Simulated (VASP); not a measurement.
# GaPt: geometry relaxation (part 1 of 4)

- system: GaPt (P2₁3, 8 atoms in the cell)
- method: Kohn-Sham DFT of a periodic cell, PBEsol, VASP PAW PBE potentials, recommended, no spin polarisation (VASP 6.6.1)

The structure derives from a Materials Project entry.

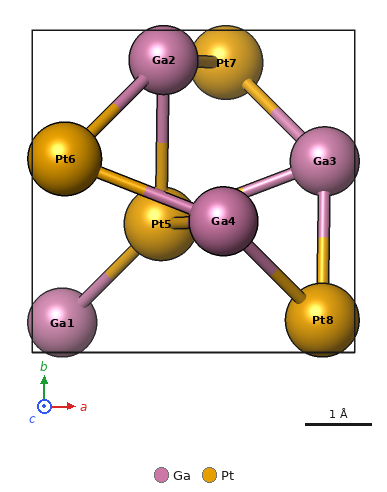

Figure 1. The starting structure (ball-and-stick view of the cell of the calculation, along the c axis; atoms are numbered from 1 in the order of the input). Near neighbours in the crystal (not all of them lie inside the picture): Ga has 7 Pt at 2.60 to 2.67 Å; Pt has 7 Ga at 2.60 to 2.67 Å.

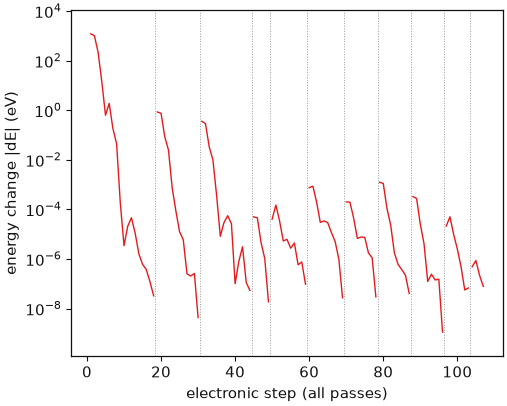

Figure 2. Convergence of the self-consistent field: energy change |dE| against the electronic step. Each stretch between dotted lines is the SCF of one geometry step of a relaxation. The 11 ionic steps take 4 to 18 electronic steps each. The density is held fixed in the first few steps, and dE rises again when its update begins.

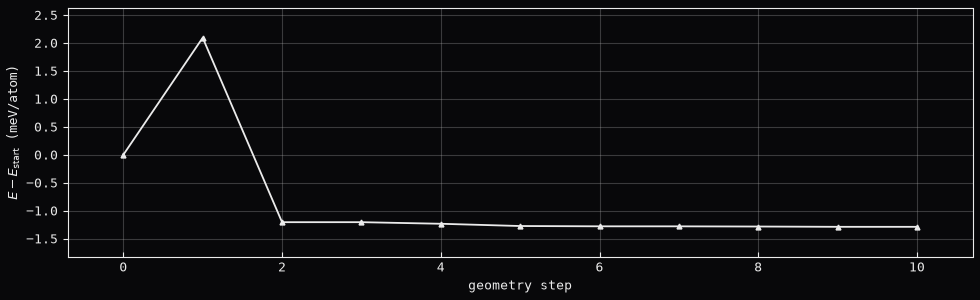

Figure 3. Progress of the relaxation, step by step (steps are counted from 0). Over 10 geometry steps the energy falls by 1.3 meV per atom. Largest force component: 0.031 eV/Å at the start, 0.00093 eV/Å at the end. The largest moves relative to the cell, 0.009 Å, are those of Pt5, Pt6, Pt7 and Pt8. By element the largest moves are Pt 0.009 Å, Ga 0.002 Å.  (Atoms are counted from 1 in the order of the input.)

The input and output of the run follow.

**INCAR**
```
ALGO = Fast
EDIFF = 1E-7
EDIFFG = -0.002
ENCUT = 700
GGA = PS
IBRION = 2
ISIF = 3
ISMEAR = 0
KPAR = 4
LASPH = True
LCHARG = False
LREAL = False
LWAVE = False
NELM = 100
NSW = 80
PREC = Accurate
SIGMA = 0.1
```

**KPOINTS**
```
k-points
0
Gamma
  8 8 8
```

**POSCAR**
```
GaPt
1.0
    4.9218661800      0.0000000000      0.0000000000
    0.0000000000      4.9218661800      0.0000000000
    0.0000000000      0.0000000000      4.9218661800
Ga Pt
4 4
Direct
    0.0929779000      0.0929779000      0.0929779000
    0.4070221000      0.9070221000      0.5929779000
    0.9070221000      0.5929779000      0.4070221000
    0.5929779000      0.4070221000      0.9070221000
    0.3994335800      0.3994335800      0.3994335800
    0.1005664200      0.6005664200      0.8994335800
    0.6005664200      0.8994335800      0.1005664200
    0.8994335800      0.1005664200      0.6005664200
```

Run as:
```bash
cat potpaw_PBE.64/Ga_d/POTCAR potpaw_PBE.64/Pt/POTCAR > POTCAR
mpirun -np 4 vasp_std > vasp.out
```

**OSZICAR**
```
N       E                     dE             d eps       ncg     rms          rms(c)
DAV:   1     0.121169353568E+04    0.12117E+04   -0.48122E+04  5653   0.353E+03
DAV:   2     0.187631541759E+03   -0.10241E+04   -0.98075E+03  4950   0.964E+02
DAV:   3    -0.335763153423E+02   -0.22121E+03   -0.20962E+03  5645   0.265E+02
DAV:   4    -0.480337086250E+02   -0.14457E+02   -0.14048E+02  5614   0.673E+01
DAV:   5    -0.486655467829E+02   -0.63184E+00   -0.62982E+00  6876   0.140E+01    0.203E+01
RMM:   6    -0.467650066835E+02    0.19005E+01   -0.61429E+00  5672   0.110E+01    0.918E+00
RMM:   7    -0.465813137834E+02    0.18369E+00   -0.86671E-01  6789   0.522E+00    0.411E+00
RMM:   8    -0.465371524210E+02    0.44161E-01   -0.13930E-01  7212   0.155E+00    0.382E-01
RMM:   9    -0.465373302408E+02   -0.17782E-03   -0.46415E-02  6255   0.118E+00    0.264E-01
RMM:  10    -0.465373336778E+02   -0.34369E-05   -0.94113E-03  7836   0.445E-01    0.149E-01
RMM:  11    -0.465373129269E+02    0.20751E-04   -0.19009E-03  6954   0.226E-01    0.732E-02
RMM:  12    -0.465373587977E+02   -0.45871E-04   -0.53532E-04  7404   0.116E-01    0.408E-02
RMM:  13    -0.465373476241E+02    0.11174E-04   -0.17415E-04  7833   0.666E-02    0.118E-02
RMM:  14    -0.465373492407E+02   -0.16166E-05   -0.52107E-05  7653   0.307E-02    0.712E-03
RMM:  15    -0.465373498532E+02   -0.61246E-06   -0.92885E-06  7685   0.162E-02    0.457E-03
RMM:  16    -0.465373502299E+02   -0.37673E-06   -0.36265E-06  7780   0.867E-03    0.160E-03
RMM:  17    -0.465373503522E+02   -0.12223E-06   -0.93561E-07  5884   0.449E-03    0.958E-04
RMM:  18    -0.465373503846E+02   -0.32467E-07   -0.33257E-07  3595   0.308E-03
   1 F= -.46537350E+02 E0= -.46532724E+02  d E =-.465374E+02
       N       E                     dE             d eps       ncg     rms          rms(c)
DAV:   1    -0.473913907329E+02   -0.85404E+00   -0.13936E+01  6493   0.320E+01    0.603E+00
RMM:   2    -0.466318354135E+02    0.75956E+00   -0.18538E+00  5937   0.881E+00    0.220E+00
RMM:   3    -0.465465302764E+02    0.85305E-01   -0.30307E-01  6389   0.336E+00    0.995E-01
RMM:   4    -0.465214177841E+02    0.25112E-01   -0.35430E-02  6878   0.102E+00    0.189E-01
RMM:   5    -0.465206713165E+02    0.74647E-03   -0.12171E-02  7685   0.633E-01    0.117E-01
RMM:   6    -0.465205843843E+02    0.86932E-04   -0.17956E-03  7158   0.237E-01    0.485E-02
RMM:   7    -0.465205969897E+02   -0.12605E-04   -0.40578E-04  7778   0.967E-02    0.176E-02
RMM:   8    -0.465206029421E+02   -0.59524E-05   -0.88074E-05  7255   0.519E-02    0.123E-02
RMM:   9    -0.465206026923E+02    0.24981E-06   -0.22472E-05  7228   0.266E-02    0.706E-03
RMM:  10    -0.465206024869E+02    0.20533E-06   -0.82453E-06  7611   0.150E-02    0.823E-04
RMM:  11    -0.465206027454E+02   -0.25849E-06   -0.21962E-06  7134   0.758E-03    0.169E-03
RMM:  12    -0.465206027497E+02   -0.43201E-08   -0.62600E-07  5327   0.406E-03
   2 F= -.46520603E+02 E0= -.46516119E+02  d E =0.167476E-01
       N       E                     dE             d eps       ncg     rms          rms(c)
DAV:   1    -0.468792565382E+02   -0.35865E+00   -0.54759E+00  6524   0.211E+01    0.356E+00
RMM:   2    -0.465909472048E+02    0.28831E+00   -0.67739E-01  5847   0.530E+00    0.144E+00
RMM:   3    -0.465573551388E+02    0.33592E-01   -0.12112E-01  6307   0.220E+00    0.701E-01
RMM:   4    -0.465474252205E+02    0.99299E-02   -0.13603E-02  6831   0.629E-01    0.138E-01
RMM:   5    -0.465470590949E+02    0.36613E-03   -0.54589E-03  7644   0.410E-01    0.869E-02
RMM:   6    -0.465470509015E+02    0.81934E-05   -0.74588E-04  7624   0.129E-01    0.618E-02
RMM:   7    -0.465470806981E+02   -0.29797E-04   -0.16784E-04  7964   0.531E-02    0.769E-02
RMM:   8    -0.465470250152E+02    0.55683E-04   -0.85744E-05  6022   0.467E-02    0.529E-02
RMM:   9    -0.465469984602E+02    0.26555E-04   -0.79166E-05  6469   0.473E-02    0.240E-02
RMM:  10    -0.465469983596E+02    0.10054E-06   -0.76236E-06  6788   0.118E-02    0.215E-02
RMM:  11    -0.465469991618E+02   -0.80215E-06   -0.12034E-06  5666   0.537E-03    0.275E-02
RMM:  12    -0.465469960558E+02    0.31060E-05   -0.49345E-06  5575   0.965E-03    0.657E-03
RMM:  13    -0.465469959440E+02    0.11180E-06   -0.66635E-07  4725   0.345E-03    0.367E-03
RMM:  14    -0.465469959973E+02   -0.53320E-07   -0.10903E-07  2971   0.213E-03
   3 F= -.46546996E+02 E0= -.46542443E+02  d E =-.964561E-02
       N       E                     dE             d eps       ncg     rms          rms(c)
DAV:   1    -0.465470458519E+02   -0.49908E-04   -0.80163E-04  6774   0.250E-01    0.451E-02
RMM:   2    -0.465470000039E+02    0.45848E-04   -0.11046E-04  5852   0.664E-02    0.170E-02
RMM:   3    -0.465469954376E+02    0.45663E-05   -0.18256E-05  6386   0.266E-02    0.819E-03
RMM:   4    -0.465469944014E+02    0.10362E-05   -0.21709E-06  6667   0.777E-03    0.160E-03
RMM:   5    -0.465469944200E+02   -0.18596E-07   -0.79920E-07  5397   0.507E-03
   4 F= -.46546994E+02 E0= -.46542443E+02  d E =-.964404E-02
       N       E                     dE             d eps       ncg     rms          rms(c)
DAV:   1    -0.465470351471E+02   -0.40746E-04   -0.56014E-02  5272   0.854E-01    0.193E-02
RMM:   2    -0.465471845485E+02   -0.14940E-03   -0.15331E-03  6940   0.218E-01    0.879E-03
RMM:   3    -0.465472189395E+02   -0.34391E-04   -0.37460E-04  8079   0.872E-02    0.102E-02
RMM:   4    -0.465472242392E+02   -0.52997E-05   -0.62040E-05  8136   0.378E-02    0.113E-02
RMM:   5    -0.465472304298E+02   -0.61906E-05   -0.29981E-05  7727   0.207E-02    0.183E-02
RMM:   6    -0.465472277095E+02    0.27203E-05   -0.77109E-05  7098   0.318E-02    0.152E-02
RMM:   7    -0.465472233098E+02    0.43997E-05   -0.58862E-06  5910   0.130E-02    0.753E-03
RMM:   8    -0.465472227296E+02    0.58014E-06   -0.14193E-05  6292   0.136E-02    0.563E-03
RMM:   9    -0.465472219750E+02    0.75459E-06   -0.24707E-06  4525   0.675E-03    0.577E-04
RMM:  10    -0.465472220700E+02   -0.94929E-07   -0.67928E-07  4397   0.312E-03
   5 F= -.46547222E+02 E0= -.46542662E+02  d E =-.227650E-03
       N       E                     dE             d eps       ncg     rms          rms(c)
DAV:   1    -0.465464683215E+02    0.75365E-03   -0.32082E-01  5139   0.204E+00    0.463E-02
RMM:   2    -0.465473302053E+02   -0.86188E-03   -0.88504E-03  6957   0.526E-01    0.210E-02
RMM:   3    -0.465475271490E+02   -0.19694E-03   -0.21434E-03  8092   0.209E-01    0.242E-02
RMM:   4    -0.465475568876E+02   -0.29739E-04   -0.35225E-04  8153   0.907E-02    0.266E-02
RMM:   5    -0.465475913068E+02   -0.34419E-04   -0.16946E-04  7942   0.493E-02    0.426E-02
RMM:   6    -0.465475621810E+02    0.29126E-04   -0.32982E-04  6975   0.653E-02    0.266E-02
RMM:   7    -0.465475505652E+02    0.11616E-04   -0.22590E-05  6412   0.270E-02    0.155E-02
RMM:   8    -0.465475455268E+02    0.50384E-05   -0.34874E-05  5649   0.215E-02    0.663E-03
RMM:   9    -0.465475445367E+02    0.99016E-06   -0.22038E-06  5671   0.780E-03    0.153E-03
RMM:  10    -0.465475445637E+02   -0.27047E-07   -0.93799E-07  4397   0.416E-03
   6 F= -.46547545E+02 E0= -.46542962E+02  d E =-.550144E-03
       N       E                     dE             d eps       ncg     rms          rms(c)
DAV:   1    -0.465473431288E+02    0.20141E-03   -0.72208E-02  5440   0.970E-01    0.220E-02
RMM:   2    -0.465475380814E+02   -0.19495E-03   -0.20011E-03  6953   0.249E-01    0.994E-03
RMM:   3    -0.465475826204E+02   -0.44539E-04   -0.48447E-04  8090   0.989E-02    0.115E-02
RMM:   4    -0.465475893624E+02   -0.67421E-05   -0.79915E-05  8140   0.431E-02    0.126E-02
RMM:   5    -0.465475970346E+02   -0.76722E-05   -0.38199E-05  7874   0.231E-02    0.201E-02
RMM:   6    -0.465475896239E+02    0.74107E-05   -0.65424E-05  6974   0.301E-02    0.107E-02
RMM:   7    -0.465475878806E+02    0.17433E-05   -0.45008E-06  6346   0.123E-02    0.663E-03
RMM:   8    -0.465475867694E+02    0.11111E-05   -0.47324E-06  4852   0.854E-03    0.189E-03
RMM:   9    -0.465475867400E+02    0.29417E-07   -0.41655E-07  4180   0.337E-03
   7 F= -.46547587E+02 E0= -.46542993E+02  d E =-.592320E-03
       N       E                     dE             d eps       ncg     rms          rms(c)
DAV:   1    -0.465488318537E+02   -0.12451E-02   -0.45121E-02  6133   0.148E+00    0.235E-01
RMM:   2    -0.465477224546E+02    0.11094E-02   -0.42508E-03  6657   0.467E-01    0.944E-02
RMM:   3    -0.465476142567E+02    0.10820E-03   -0.92461E-04  6781   0.195E-01    0.392E-02
RMM:   4    -0.465475910401E+02    0.23217E-04   -0.22252E-04  7891   0.835E-02    0.866E-03
RMM:   5    -0.465475892897E+02    0.17504E-05   -0.46559E-05  7065   0.445E-02    0.678E-03
RMM:   6    -0.465475898882E+02   -0.59850E-06   -0.17291E-05  7940   0.209E-02    0.328E-03
RMM:   7    -0.465475902586E+02   -0.37034E-06   -0.24922E-06  7051   0.828E-03    0.474E-03
RMM:   8    -0.465475900410E+02    0.21758E-06   -0.10865E-06  6874   0.674E-03    0.211E-03
RMM:   9    -0.465475900007E+02    0.40298E-07   -0.34524E-07  3466   0.305E-03
   8 F= -.46547590E+02 E0= -.46542997E+02  d E =-.326066E-05
       N       E                     dE             d eps       ncg     rms          rms(c)
DAV:   1    -0.465479200639E+02   -0.33002E-03   -0.11045E-02  6106   0.732E-01    0.117E-01
RMM:   2    -0.465476461715E+02    0.27389E-03   -0.10400E-03  6650   0.230E-01    0.465E-02
RMM:   3    -0.465476209334E+02    0.25238E-04   -0.22427E-04  6776   0.958E-02    0.193E-02
RMM:   4    -0.465476167981E+02    0.41353E-05   -0.54166E-05  7863   0.412E-02    0.425E-03
RMM:   5    -0.465476166749E+02    0.12321E-06   -0.11493E-05  7054   0.222E-02    0.335E-03
RMM:   6    -0.465476169164E+02   -0.24146E-06   -0.38915E-06  7213   0.104E-02    0.167E-03
RMM:   7    -0.465476170586E+02   -0.14228E-06   -0.95596E-07  5588   0.627E-03    0.240E-03
RMM:   8    -0.465476169055E+02    0.15314E-06   -0.48341E-07  5022   0.471E-03    0.851E-04
RMM:   9    -0.465476169044E+02    0.11132E-08   -0.10617E-07  2872   0.219E-03
   9 F= -.46547617E+02 E0= -.46543024E+02  d E =-.301644E-04
       N       E                     dE             d eps       ncg     rms          rms(c)
DAV:   1    -0.465475956612E+02    0.21244E-04   -0.27195E-02  5391   0.727E-01    0.395E-02
RMM:   2    -0.465476459307E+02   -0.50270E-04   -0.81430E-04  7833   0.187E-01    0.184E-02
RMM:   3    -0.465476557175E+02   -0.97869E-05   -0.16060E-04  7147   0.695E-02    0.814E-03
RMM:   4    -0.465476582209E+02   -0.25033E-05   -0.37203E-05  8061   0.348E-02    0.488E-03
RMM:   5    -0.465476586991E+02   -0.47824E-06   -0.70066E-06  7105   0.133E-02    0.109E-03
RMM:   6    -0.465476587551E+02   -0.55981E-07   -0.16841E-06  6381   0.675E-03    0.958E-04
RMM:   7    -0.465476588228E+02   -0.67676E-07   -0.57156E-07  4597   0.355E-03
  10 F= -.46547659E+02 E0= -.46543075E+02  d E =-.419184E-04
       N       E                     dE             d eps       ncg     rms          rms(c)
DAV:   1    -0.465476592393E+02   -0.48418E-06   -0.53642E-04  5841   0.102E-01    0.563E-03
RMM:   2    -0.465476601093E+02   -0.87004E-06   -0.14404E-05  7681   0.246E-02    0.239E-03
RMM:   3    -0.465476603269E+02   -0.21752E-06   -0.29555E-06  6825   0.943E-03    0.111E-03
RMM:   4    -0.465476604052E+02   -0.78346E-07   -0.67572E-07  5852   0.501E-03
  11 F= -.46547660E+02 E0= -.46543078E+02  d E =-.435008E-04
```

**Parts of OUTCAR**
```
EDIFF = 1E-7
   EDIFFG = -0.002
   ENCUT = 700
   GGA = PS
   IBRION = 2
   ISIF = 3
   ISMEAR = 0
   LASPH = True
   LREAL = False
   NELM = 100
   NSW = 80
   PREC = Accurate

 ion  position               nearest neighbor table
   1  0.093  0.093  0.093-   6 2.60   7 2.60   8 2.60   5 2.61   6 2.67   8 2.67   7 2.67
   2  0.407  0.907  0.593-   5 2.60   7 2.60   8 2.60   6 2.61   7 2.67   5 2.67   8 2.67
   3  0.907  0.593  0.407-   5 2.60   6 2.60   8 2.60   7 2.61   8 2.67   6 2.67   5 2.67
   4  0.593  0.407  0.907-   5 2.60   6 2.60   7 2.60   8 2.61   6 2.67   5 2.67   7 2.67
   5  0.399  0.399  0.399-   2 2.60   3 2.60   4 2.60   1 2.61   2 2.67   4 2.67   3 2.67   8 3.03
                             8 3.03   6 3.03   6 3.03   7 3.03   7 3.03
   6  0.101  0.601  0.899-   1 2.60   3 2.60   4 2.60   2 2.61   3 2.67   1 2.67   4 2.67   7 3.03
                             7 3.03   5 3.03   8 3.03   8 3.03   5 3.03
   7  0.601  0.899  0.101-   1 2.60   2 2.60   4 2.60   3 2.61   4 2.67   2 2.67   1 2.67   6 3.03
                             6 3.03   8 3.03   5 3.03   8 3.03   5 3.03
   8  0.899  0.101  0.601-   1 2.60   2 2.60   3 2.60   4 2.61   2 2.67   1 2.67   3 2.67   5 3.03
                             5 3.03   7 3.03   7 3.03   6 3.03   6 3.03

  LATTYP: Found a simple cubic cell.
 ALAT       =     4.9218661800

  Lattice vectors:

 A1 = (   4.9218661800,   0.0000000000,   0.0000000000)
 A2 = (   0.0000000000,   4.9218661800,   0.0000000000)
 A3 = (   0.0000000000,   0.0000000000,   4.9218661800)

Analysis of symmetry for initial positions (statically):
=====================================================================
 Subroutine PRICEL returns:
 Original cell was already a primitive cell.

 Routine SETGRP: Setting up the symmetry group for a
 simple cubic supercell.

 Subroutine GETGRP returns: Found 12 space group operations
 (whereof  3 operations were pure point group operations)
 out of a pool of 48 trial point group operations.

The static configuration has the point symmetry C_3 .
 The point group associated with its full space group is T   .

Analysis of symmetry for dynamics (positions and initial velocities):
=====================================================================
 Subroutine PRICEL returns:
 Original cell was already a primitive cell.

 Routine SETGRP: Setting up the symmetry group for a
 simple cubic supercell.

 Subroutine GETGRP returns: Found 12 space group operations
 (whereof  3 operations were pure point group operations)
 out of a pool of 48 trial point group operations.

The dynamic configuration has the point symmetry C_3 .
 The point group associated with its full space group is T   .

 Subroutine INISYM returns: Found 12 space group operations
 (whereof  3 operations are pure point group operations),
 and found     1 'primitive' translations

----------------------------------------------------------------------------------------

                                     Primitive cell

  volume of cell :     119.2311

  direct lattice vectors                    reciprocal lattice vectors
     4.921866180  0.000000000  0.000000000     0.203174967  0.000000000  0.000000000
     0.000000000  4.921866180  0.000000000     0.000000000  0.203174967  0.000000000
     0.000000000  0.000000000  4.921866180     0.000000000  0.000000000  0.203174967

  length of vectors
     4.921866180  4.921866180  4.921866180     0.203174967  0.203174967  0.203174967

  position of ions in fractional coordinates (direct lattice)
     0.092977900  0.092977900  0.092977900
     0.407022100  0.907022100  0.592977900
     0.907022100  0.592977900  0.407022100
     0.592977900  0.407022100  0.907022100
     0.399433580  0.399433580  0.399433580
     0.100566420  0.600566420  0.899433580
     0.600566420  0.899433580  0.100566420
     0.899433580  0.100566420  0.600566420

  ion indices of the primitive-cell ions
   primitive index   ion index
                 1           1
                 2           2
                 3           3
                 4           4
                 5           5
                 6           6
                 7           7
                 8           8

----------------------------------------------------------------------------------------

 KPOINTS: k-points

Automatic generation of k-mesh.
 Grid dimensions read from file:
 generate k-points for:    8    8    8

 Generating k-lattice:

  Cartesian coordinates                     Fractional coordinates (reciprocal lattice)
     0.025396871  0.000000000  0.000000000     0.125000000  0.000000000  0.000000000
     0.000000000  0.025396871  0.000000000     0.000000000  0.125000000  0.000000000
     0.000000000  0.000000000  0.025396871     0.000000000  0.000000000  0.125000000

  Length of vectors
     0.025396871  0.025396871  0.025396871

  Shift w.r.t. Gamma in fractional coordinates (k-lattice)
     0.000000000  0.000000000  0.000000000

 Subroutine IBZKPT returns following result:
 ===========================================

 Found     45 irreducible k-points:

 Following reciprocal coordinates:
            Coordinates               Weight
  0.000000  0.000000  0.000000      1.000000
  0.125000  0.000000  0.000000      6.000000
  0.250000  0.000000  0.000000      6.000000
  0.375000  0.000000  0.000000      6.000000
  0.500000  0.000000  0.000000      3.000000
  0.125000  0.125000  0.000000     12.000000
  0.250000  0.125000  0.000000     12.000000
 -0.125000  0.250000  0.000000     12.000000
  0.375000  0.125000  0.000000     12.000000
 -0.125000  0.375000  0.000000     12.000000
  0.500000  0.125000  0.000000      6.000000
 -0.125000  0.500000  0.000000      6.000000
  0.250000  0.250000  0.000000     12.000000
  0.375000  0.250000  0.000000     12.000000
 -0.250000  0.375000  0.000000     12.000000
  0.500000  0.250000  0.000000      6.000000
 -0.250000  0.500000  0.000000      6.000000
  0.375000  0.375000  0.000000     12.000000
  0.500000  0.375000  0.000000      6.000000
 -0.375000  0.500000  0.000000      6.000000
  0.500000  0.500000  0.000000      3.000000
  0.125000  0.125000  0.125000      8.000000
  0.250000  0.125000  0.125000     24.000000
  0.375000  0.125000  0.125000     24.000000
 [... further k-points ...]
```

The PBEsol cell relaxation behind this (8 atoms in its input) needed 29 min of wall time on 4 MPI ranks of Intel Xeon Platinum 8375C (Ice Lake). The host was shared with other jobs.
